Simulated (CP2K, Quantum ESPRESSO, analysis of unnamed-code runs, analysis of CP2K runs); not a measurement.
# CdS (F-43m):Cd_S, a ladder of methods on one cell (CP2K), part 2 of 2

Question: at which Fermi levels does Cd_S in CdS (F-43m) change its charge, and how much of the answer depends on the basis and the functional? The model is a cell of 64 host atoms with 1 S taken out and 1 Cd put in.

CP2K 2026.2; CP2K Gaussian and plane waves DFT, PBEsol, SR-DZVP basis, GTH potentials; charged supercells in a uniform background, point-charge correction with alignment at far sites; energies and band edges count from a defect-free reference that was run again at each level.

So far. Step 2 (Band edges): The gap at this level is 0.88 eV.

## (3) Relaxing each charge state (continued)

Level of this step: CP2K Gaussian and plane waves DFT, PBEsol, SR-DZVP basis, GTH potentials; relaxation of all atoms of a defect supercell (CP2K).

Relaxation path:

```
step  energy less that of the first step (eV)
   0                                   0.0000
   1                                  -1.5243
   2                                  -1.8768
   3                                  -1.9993
   4                                  -2.0287
   5                                  -2.0330
```

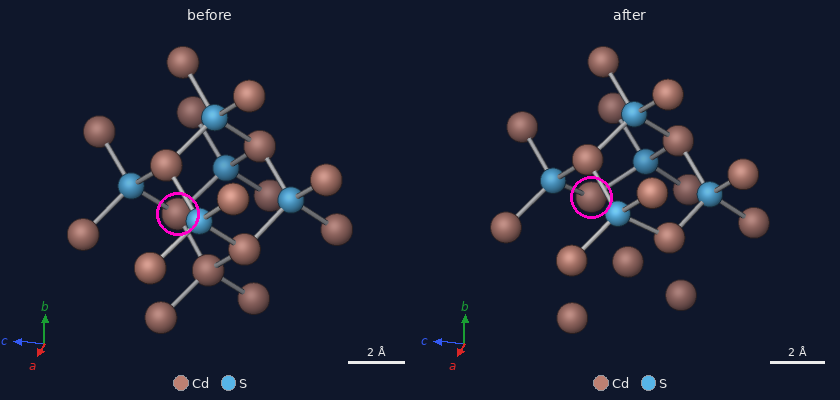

Before and after: the atoms that start within 5 Å of the centre. Cd27, which moves most, is ringed if it is among them. Bonds to atoms that aren't drawn are left out.

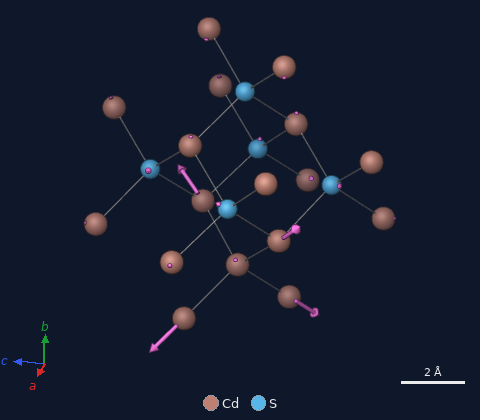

Displacements in the relaxation near the centre, exaggerated; the longest in the cell stands for 0.54 Å.

The atoms that moved most (Å):

| atom | dx | dy | dz | length |
| --- | --- | --- | --- | --- |
| Cd27 | -0.317 | 0.276 | 0.338 | 0.540 |
| Cd12 | -0.337 | -0.308 | -0.285 | 0.538 |
| Cd42 | 0.275 | -0.327 | 0.322 | 0.536 |
| Cd57 | 0.307 | 0.298 | -0.270 | 0.506 |
| S7 | 0.061 | -0.069 | -0.043 | 0.102 |
| S6 | -0.016 | 0.076 | -0.035 | 0.085 |
| S46 | 0.012 | 0.080 | 0.009 | 0.082 |
| S31 | 0.078 | 0.015 | 0.002 | 0.079 |

Neighbours of Cd16 at the end:

```csv
atom,distance (Å)
Cd12,3.062
Cd42,3.068
Cd57,3.069
Cd27,3.069
S14,4.163
S15,4.168
S31,4.172
S61,4.177
S46,4.186
S29,4.186
S13,4.187
S6,4.201
S45,4.204
S23,4.209
S7,4.213
S38,4.227
```

Energies on the run's own zero. States near gap, by row:

| spin | k | band | energy (eV) | filled by count |
| --- | --- | --- | --- | --- |
| both | 0 | 287 | 2.357 | 1 |
| both | 0 | 288 | 2.987 | 1 |
| both | 0 | 289 | 2.988 | 1 |
| both | 0 | 290 | 2.989 | 1 |
| both | 0 | 291 | 4.055 | 1 |
| both | 0 | 292 | 5.09 | 0 |
| both | 0 | 293 | 5.096 | 0 |
| both | 0 | 294 | 5.103 | 0 |
| both | 0 | 295 | 5.934 | 0 |

The states that were run, at the zone centre alone, on 1 thread of Arm Neoverse V2, shared host:

| charge | moment (μB) | outcome | structures computed | largest displacement of a host atom from its site (Å) | lowest empty less highest filled level (eV) |
| --- | --- | --- | --- | --- | --- |
| 0 | 0 | converged | 6 | 0.54 | 1.04 |
| +2 | 0 | converged | 6 | 0.47 | 1.11 |
| −2 | 0 | converged | 16 | 0.63 | 1.06 |
| −1 | 1 | not converged | - | - | - |
| +1 | 1 | not converged | - | - | - |

Against the host's sites the lattice moves most at charge −2 (0.63 Å); the smallest move among the states is 0.47 Å.

## (4) Corrections and levels

A charged cell interacts with its images and the background. The point-charge term, screened by the static dielectric constant, takes that out, and the potential far from the defect is aligned with the host's. Chemical potentials: Cd (hcp) and S (S12 rings, Pnnm; not the stable S8 form), run alike.

By state, in eV; the first energy still holds the atoms taken out or put in:

| charge | moment (μB) | energy over the host, electrons at the valence top | point-charge term | potential shift at far sites | its spread | correction |
| --- | --- | --- | --- | --- | --- | --- |
| −2 | 0 | -968.577 | 0.618 | 0.159 | 0.032 | 0.301 |
| 0 | 0 | -971.805 | 0.000 | - | - | 0.000 |
| +2 | 0 | -973.935 | 0.618 | -0.011 | 0.044 | 0.596 |

Potentials at atomic sites for charge −2, some of the atoms; distances and the model charge refer to the site on which the defect was built:

```csv
atom,distance from that site (Å),potential less the host's (eV),point-charge model (eV)
Cd57,2.680,0.058,0.361
S29,3.889,0.190,0.089
S7,4.366,-0.011,0.029
Cd59,4.754,0.057,0.000
Cd49,5.083,0.043,-0.024
S8,5.885,0.060,-0.021
Cd51,6.464,0.027,-0.106
Cd17,6.488,0.023,-0.107
S39,7.120,0.048,-0.114
S5,7.214,0.037,-0.120
S24,8.317,0.018,-0.127
```

Over the charge states the far sites scatter by a standard deviation of up to 0.04 eV about the model once its mean shift is taken off, which is the uncertainty of the alignment.

Limit set by the element alone; other compounds of these elements are not counted. Chemical potentials from the elements' reference states: Cd 0.00 eV, S -1.21 eV. Formation energy by charge state (Cd-rich; gap 0.88 eV):

```
charge  at valence top (eV)  at conduction bottom (eV)  correction included (eV)
    +2                -0.22                       1.55                      0.60
     0                 1.32                       1.32                      0.00
    −2                 4.85                       3.08                      0.30
```

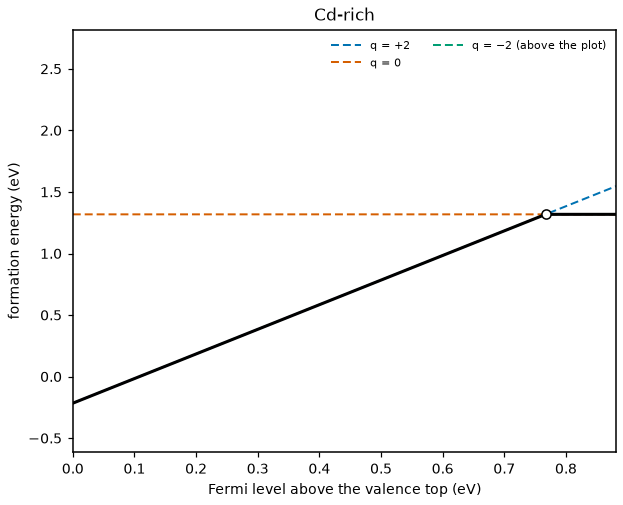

Formation energy against Fermi level; the thick line follows the lowest charge state and circles mark the transition levels.

Limit set by the element alone; other compounds of these elements are not counted. Chemical potentials from the elements' reference states: S 0.00 eV, Cd -1.21 eV. Formation energy by charge state (S-rich; gap 0.88 eV):

```csv
charge,at valence top (eV),at conduction bottom (eV),correction included (eV)
+2,2.21,3.97,0.60
0,3.74,3.74,0.00
−2,7.27,5.51,0.30
```

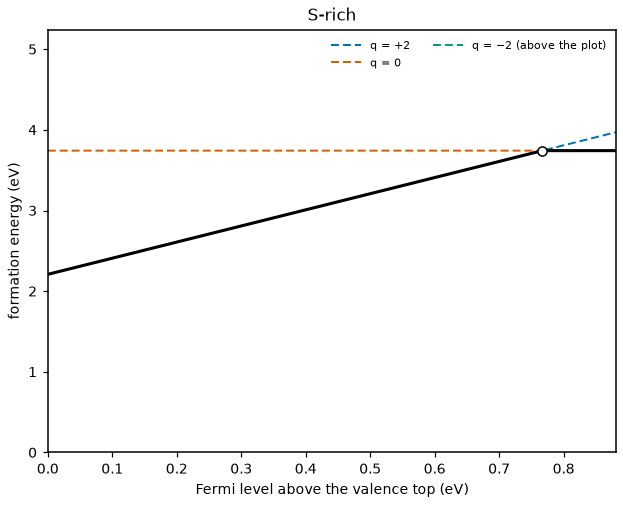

Formation energy against Fermi level; the thick line follows the lowest charge state and circles mark the transition levels.

So at this level: (+2/0) at 0.77 eV (1.06 without the correction) and (0/−2) at 1.76 eV (1.61 without the correction), in a gap of 0.88 eV. (0/−2) lies outside the gap, so the charge beyond is not the lowest at any Fermi level in the gap, within the error of the correction. Before or after the correction (+2/0) lies near a band edge or past it: the carrier may then sit in a band, where the correction doesn't apply, so this need not be the level of a bound state. Charge −1 and +1 was not obtained, so a level that spans it is only the mean of those that it hides. At the zone centre alone a defect band is sampled at one point, which in cells of this size can move these levels by tenths of an eV or more.

## (5) CP2K, HSE06, UZH-DZVP, ADMM, Γ

PBEsol makes the gap too small and spreads bound carriers. HSE06 mixes in exact exchange, which the auxiliary density matrix method (ADMM) makes affordable here, with the basis and potentials made for hybrids (UZH-DZVP); a short PBE run supplies the starting orbitals and screens the integrals. The structures are kept, so only the electrons respond.

Input file defect.inp:

```
&GLOBAL
  PROJECT defect
  RUN_TYPE ENERGY
  PRINT_LEVEL LOW
&END GLOBAL
&FORCE_EVAL
  METHOD QS
  &DFT
    BASIS_SET_FILE_NAME BASIS_MOLOPT_UZH
    BASIS_SET_FILE_NAME BASIS_ADMM_UZH
    POTENTIAL_FILE_NAME POTENTIAL_UZH
    CHARGE 2
    &AUXILIARY_DENSITY_MATRIX_METHOD
      ADMM_TYPE ADMM2
      EXCH_CORRECTION_FUNC PBEX
    &END AUXILIARY_DENSITY_MATRIX_METHOD
    WFN_RESTART_FILE_NAME start-RESTART.wfn
    &MGRID
      CUTOFF 500
      REL_CUTOFF 45
      NGRIDS 5
    &END MGRID
    &QS
      METHOD GPW
      MIN_PAIR_LIST_RADIUS -1
      EPS_DEFAULT 1.0E-10
    &END QS
    &SCF
      SCF_GUESS RESTART
      EPS_SCF 1.0E-6
      MAX_SCF 16
      &OT ON
        MINIMIZER DIIS
        PRECONDITIONER FULL_SINGLE_INVERSE
        ENERGY_GAP 0.001
      &END OT
      &OUTER_SCF ON
        EPS_SCF 1.0E-6
        MAX_SCF 12
      &END OUTER_SCF
    &END SCF
    &XC
      &XC_FUNCTIONAL
        &HYB_GGA_XC_HSE06
        &END HYB_GGA_XC_HSE06
      &END XC_FUNCTIONAL
      &HF
        FRACTION 0.25
        &SCREENING
          EPS_SCHWARZ 1.0E-6
          SCREEN_ON_INITIAL_P T
        &END SCREENING
        &MEMORY
          MAX_MEMORY 1265
        &END MEMORY
        &INTERACTION_POTENTIAL
          POTENTIAL_TYPE SHORTRANGE
          OMEGA 0.11
        &END INTERACTION_POTENTIAL
      &END HF
    &END XC
    &PRINT
      &MULLIKEN ON
        &EACH
          QS_SCF 0
          GEO_OPT 0
          CELL_OPT 0
          MD 0
        &END EACH
        ADD_LAST NUMERIC
      &END MULLIKEN
      &MO_CUBES ON
        NHOMO 8
        NLUMO 5
        WRITE_CUBE F
        &EACH
          QS_SCF 0
          GEO_OPT 0
          CELL_OPT 0
          MD 0
        &END EACH
        ADD_LAST NUMERIC
      &END MO_CUBES
      &E_DENSITY_CUBE ON
        STRIDE 2 2 2
        &EACH
          QS_SCF 0
          GEO_OPT 0
          CELL_OPT 0
          MD 0
        &END EACH
        ADD_LAST NUMERIC
      &END E_DENSITY_CUBE
      &V_HARTREE_CUBE ON
        STRIDE 2 2 2
        &EACH
          QS_SCF 0
          GEO_OPT 0
          CELL_OPT 0
          MD 0
        &END EACH
        ADD_LAST NUMERIC
      &END V_HARTREE_CUBE
    &END PRINT
  &END DFT
  &SUBSYS
    &CELL
      A 11.7718140000 0.0000000000 0.0000000000
      B 0.0000000000 11.7718140000 0.0000000000
      C 0.0000000000 0.0000000000 11.7718140000
      PERIODIC XYZ
    &END CELL
    &COORD
      Cd  -0.0000080000 -0.0076890000 0.0012550000
      Cd  -0.0141600000 2.9267620000 2.9250500000
[... 9 atom lines left out ...]
      Cd  2.6877550000 2.6834970000 5.6334510000
[... 3 atom lines left out ...]
      Cd  4.4043030000 4.4205160000 7.3842810000
[... 10 atom lines left out ...]
      Cd  2.6663380000 6.1733730000 9.0980390000
[... 14 atom lines left out ...]
      Cd  6.1587100000 2.6781830000 9.0942740000
[... 14 atom lines left out ...]
      Cd  6.1369400000 6.1297500000 5.6129980000
[... 3 atom lines left out ...]
      S   7.3631420000 7.3628840000 7.3790800000
[... 2 atom lines left out ...]
      S   10.2959440000 10.2984330000 7.3572600000
    &END COORD
    &KIND Cd
      BASIS_SET DZVP-MOLOPT-PBE0-GTH-q12
      POTENTIAL GTH-PBE0-q12
      BASIS_SET AUX_FIT admm-dz-q12
    &END KIND
    &KIND S
      BASIS_SET DZVP-MOLOPT-PBE0-GTH-q6
      POTENTIAL GTH-PBE0-q6
      BASIS_SET AUX_FIT admm-dz-q6
    &END KIND
    &PRINT
      &ATOMIC_COORDINATES ON
      &END ATOMIC_COORDINATES
      &CELL ON
      &END CELL
    &END PRINT
  &END SUBSYS
  &PRINT
    &FORCES ON
    &END FORCES
  &END PRINT
&END FORCE_EVAL
```

Input file start.inp:

```
&GLOBAL
  PROJECT start
  RUN_TYPE ENERGY
  PRINT_LEVEL LOW
&END GLOBAL
&FORCE_EVAL
  METHOD QS
  &DFT
    BASIS_SET_FILE_NAME BASIS_MOLOPT_UZH
    BASIS_SET_FILE_NAME BASIS_ADMM_UZH
    POTENTIAL_FILE_NAME POTENTIAL_UZH
    CHARGE 2
    &MGRID
      CUTOFF 500
      REL_CUTOFF 45
      NGRIDS 5
    &END MGRID
    &QS
      METHOD GPW
      EPS_DEFAULT 1.0E-10
    &END QS
    &SCF
      SCF_GUESS ATOMIC
      EPS_SCF 1.0E-4
      MAX_SCF 16
      &OT ON
        MINIMIZER DIIS
        PRECONDITIONER FULL_ALL
        ENERGY_GAP 0.001
      &END OT
      &OUTER_SCF ON
        EPS_SCF 1.0E-4
        MAX_SCF 12
      &END OUTER_SCF
    &END SCF
    &XC
      &XC_FUNCTIONAL PBE
      &END XC_FUNCTIONAL
    &END XC
    &PRINT
      &MULLIKEN ON
        &EACH
          QS_SCF 0
          GEO_OPT 0
          CELL_OPT 0
          MD 0
        &END EACH
        ADD_LAST NUMERIC
      &END MULLIKEN
      &MO_CUBES ON
        NHOMO 8
        NLUMO 5
        WRITE_CUBE F
        &EACH
          QS_SCF 0
          GEO_OPT 0
          CELL_OPT 0
          MD 0
        &END EACH
        ADD_LAST NUMERIC
      &END MO_CUBES
    &END PRINT
  &END DFT
  &SUBSYS
    &CELL
      A 11.7718140000 0.0000000000 0.0000000000
      B 0.0000000000 11.7718140000 0.0000000000
      C 0.0000000000 0.0000000000 11.7718140000
      PERIODIC XYZ
    &END CELL
    &COORD
      Cd  -0.0000080000 -0.0076890000 0.0012550000
      Cd  -0.0141600000 2.9267620000 2.9250500000
[... 9 atom lines left out ...]
      Cd  2.6877550000 2.6834970000 5.6334510000
[... 3 atom lines left out ...]
      Cd  4.4043030000 4.4205160000 7.3842810000
[... 10 atom lines left out ...]
      Cd  2.6663380000 6.1733730000 9.0980390000
[... 14 atom lines left out ...]
      Cd  6.1587100000 2.6781830000 9.0942740000
[... 14 atom lines left out ...]
      Cd  6.1369400000 6.1297500000 5.6129980000
[... 3 atom lines left out ...]
      S   7.3631420000 7.3628840000 7.3790800000
[... 2 atom lines left out ...]
      S   10.2959440000 10.2984330000 7.3572600000
    &END COORD
    &KIND Cd
      BASIS_SET DZVP-MOLOPT-PBE0-GTH-q12
      POTENTIAL GTH-PBE0-q12
    &END KIND
    &KIND S
      BASIS_SET DZVP-MOLOPT-PBE0-GTH-q6
      POTENTIAL GTH-PBE0-q6
    &END KIND
    &PRINT
      &ATOMIC_COORDINATES ON
      &END ATOMIC_COORDINATES
      &CELL ON
      &END CELL
    &END PRINT
  &END SUBSYS
  &PRINT
    &FORCES ON
    &END FORCES
  &END PRINT
&END FORCE_EVAL
```

Command:

```
OMP_NUM_THREADS=1 cp2k.psmp -i start.inp -o start.out
OMP_NUM_THREADS=1 cp2k.psmp -i defect.inp -o defect.out
```

Numbers of over 12 decimals in the logs are rounded to 6 here.

The program printed:

```text
CP2K| version string:                                       CP2K version 2026.2
 CP2K| Input file name                                                defect.inp

[...]
GLOBAL| Basis set file name                                    BASIS_MOLOPT_UZH
 GLOBAL| Potential file name                                       POTENTIAL_UZH
[...]
GLOBAL| Project name                                                     defect
 GLOBAL| Run type                                                         ENERGY
[...]
GLOBAL| Total number of message passing processes                             1
 GLOBAL| Number of threads for this process                                    1
[...]
CELL| Volume [angstrom^3]:                                          1631.286245
 CELL| Vector a [angstrom]:      11.772     0.000     0.000   |a| =    11.771814
 CELL| Vector b [angstrom]:       0.000    11.772     0.000   |b| =    11.771814
 CELL| Vector c [angstrom]:       0.000     0.000    11.772   |c| =    11.771814
 CELL| Angle (b,c), alpha [degree]:                                    90.000000
 CELL| Angle (a,c), beta  [degree]:                                    90.000000
 CELL| Angle (a,b), gamma [degree]:                                    90.000000
 CELL| Numerically orthorhombic:                                             YES
 CELL| Periodicity                                                           XYZ

[...]
TOTAL NUMBERS AND MAXIMUM NUMBERS

  Total number of            - Atomic kinds:                                   2
                             - Atoms:                                         64
                             - Shell sets:                                    64
[...]
Total energy:                                             -1861.684843

  outer SCF iter =    1 RMS gradient =   0.77E-06 energy =      -1861.6848430051
  outer SCF loop converged in   1 iterations or   10 steps

 The electron density is written in Cube    file format to the file:

 defect-ELECTRON_DENSITY-1_0.cube

 !-----------------------------------------------------------------------------!
                     Mulliken Population Analysis

 #  Atom  Element  Kind  Atomic population                           Net charge
       1     Cd       1         11.366004                              0.633996
       2     Cd       1         11.389122                              0.610878
       3     Cd       1         11.389327                              0.610673
[...]
63     S        2          6.578922                             -0.578922
      64     S        2          6.563313                             -0.563313
 # Total charge                            580.000000                  2.000000

 !-----------------------------------------------------------------------------!

  Eigenvalues of the occupied subspace spin            1
 ---------------------------------------------
      -0.40929606     -0.40197073     -0.40193179     -0.40186187
      -0.39959004     -0.39955695     -0.39852520     -0.39850225
      -0.39847444     -0.39659925     -0.39657989     -0.39653469
[...]
0.05924237      0.05930166      0.05931933      0.08184298
       0.08186435      0.08186794
 Fermi Energy [eV] :    2.227740

  Using OT eigensolver for additional unoccupied orbitals spin            1
  Lowest Eigenvalues of the unoccupied subspace spin            1
 -----------------------------------------------------
 OT| Eigensolver reached convergence in 71 iterations
       0.16398499      0.18660708      0.18673707      0.18681136
       0.23448407

 HOMO - LUMO gap [eV] :    2.234518

 ENERGY| Total FORCE_EVAL ( QS ) energy [hartree]          -1861.684843
```

By state, in eV; the first energy still holds the atoms taken out or put in:

```csv
charge,moment (μB),"energy over the host, electrons at the valence top",point-charge term,potential shift at far sites,its spread,correction
−2,0,-985.683,0.618,0.170,0.032,0.278
0,0,-990.386,0.000,-,-,0.000
+2,0,-994.605,0.618,0.011,0.042,0.640
```

Against the first level the gap goes from 0.88 to 2.03 eV, and the level that moves most, (+2/0), from 0.77 to 1.79 eV; counted from the conduction bottom it moves by 0.12 eV, so it follows the conduction band more closely, by this count alone (no common zero is set between the two levels of method).

## (6) Side by side

Gap and levels in eV, each above its own valence top:

| level of method | gap | (+2/0) | (0/−2) | runs |
| --- | --- | --- | --- | --- |
| CP2K, PBEsol, SR-DZVP, Γ | 0.88 | 0.77 | 1.76 | relaxations |
| CP2K, HSE06, UZH-DZVP, ADMM, Γ | 2.03 | 1.79 | 2.49 | single points |

Values below zero or above the gap of their row lie outside the gap.

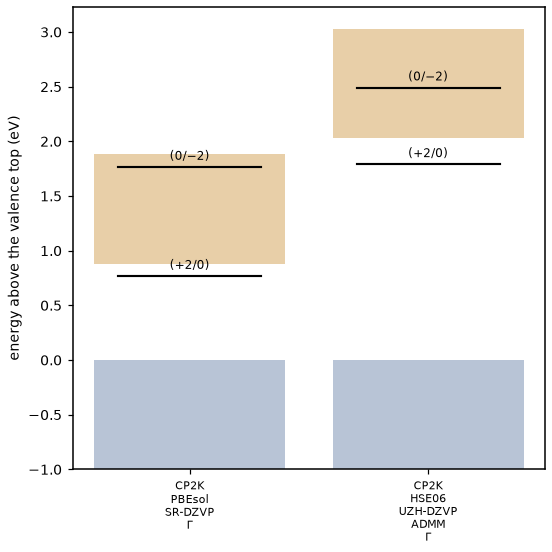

Transition levels between the valence band (below) and the conduction band (above), by level of method.

## (7) Summary of results

```json
{"gap of the host (CP2K, PBEsol)": "0.88 eV", "gap with HSE06": "2.03 eV", "level (plus 2/0), CP2K, PBEsol, SR-DZVP, Γ": "0.77 eV above the valence top, near a band edge before or after the correction", "level (plus 2/0), CP2K, HSE06, UZH-DZVP, ADMM, Γ": "1.79 eV above the valence top, near a band edge before or after the correction"}
```

At the level trusted most (CP2K, HSE06, UZH-DZVP, ADMM, Γ) the charge changes at 1.79 eV (+2/0) above the valence top, in a gap of 2.03 eV. Without the point-charge correction (+2/0) would lie near a band edge or past it, so the depth rests on a correction that holds for a bound carrier alone. Charge −1 and +1 was not obtained at that level, so a level that spans it is only the mean of the two that it hides, and no sign that this charge is unstable. HSE06, with its own basis and potentials, opens the gap by 1.15 eV, and the levels move by 0.73 to 1.02 eV against the valence top; a relaxation under the hybrid, not done here, would move them further. (+2/0) and (0/−2) reach a band edge before or after the correction; the carrier may then sit in a band, where the point-charge correction doesn't apply and the value depends on how these k-points fill the band, which is not corrected here. CP2K warns that the screened exchange reaches further than half the cell and that total energies may suffer; neither this nor the small auxiliary basis was tested against a larger cell or plane waves, so the hybrid's gap and levels are rough. Not obtained: charge −1 with moment 1 μB (not converged) and charge +1 with moment 1 μB (not converged). The formation energy turns negative for some Fermi levels (Cd-rich), which would push the Fermi level away from there. Only the charges −2, 0 and +2 were placed; others may be stable too. Limits: sampling at the zone centre alone can move energies of charged and open-shell states by tenths of an eV or more in cells of this size; spin–orbit coupling, which can matter with heavy atoms, is left out.

[Logs are printed without paths, hosts, clocks, repeated set-up lines and the standing remarks that a program may print on its own settings, such as how far it seeks lower states.]

[Hosts, paths, dates, database ids (printed as entryN), source tags and the programs' standing remarks are cut or masked in the printed files.]

[For some hosts the program warned that the k-mesh of the response run may be too coarse for force constants and the static dielectric constant; such warnings are not shown here.]

[Charge tables in the logs are Mulliken or Hirshfeld populations, whose sizes and signs can differ; where basis functions stand at a vacancy, SIESTA counts their charge against the missing atom's valence.]

[In relaxation paths of CP2K, step 0 can be the structure after the first move, since the trajectory file begins there, and the last row can be the final structure solved once more.]

[This study's Quantum ESPRESSO runs used version 7.5.]
